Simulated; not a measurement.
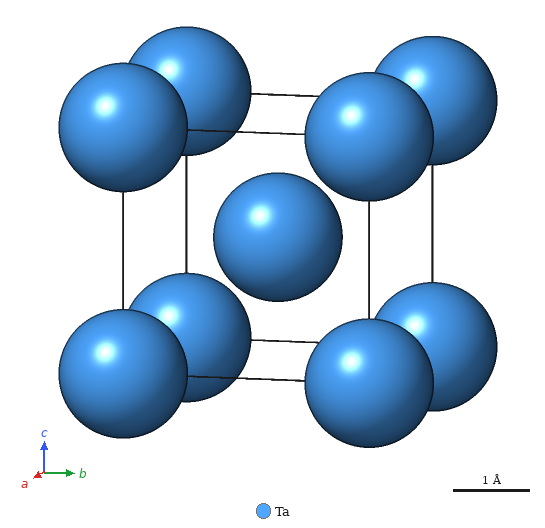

View from a general direction, drawn as a spheres-only model. Atoms at the boundary of the drawn cell (a repeat of the simulation cell) (the box) are drawn once for each face, edge or corner they touch. Cell: a = 3.369 Å, b = 3.369 Å, c = 3.303 Å, α = 90.00°, β = 90.00°, γ = 90.00°.

The element is tantalum. Strictly the space group is I4/mmm (No. 139, within 0.01 Å). It is a distorted form of a body-centred cubic structure, space group Im-3m (No. 229) within 0.25 Å: body-centred cubic (W type). The cell holds two atoms.

The cell started as a structure as deposited in the Crystallography Open Database. The cell was then strained or its atoms displaced on purpose. It was run through an electronic-structure code as a DFT input.

At this level of theory the cell isn't at rest (stretched, at -4 GPa), so its distances can differ from those at equilibrium, the more so the softer the solid.

The run behind this took 45 s of wall time on one thread of Arm Neoverse V2, with a peak memory of 0.68 GiB. The command was `dft run input.yaml --threads 1 --pin off --max-ram 3072MiB --backend cpu --events-out ev --progress --plain --runs-dir out`. The host was shared, and the program was a development build.
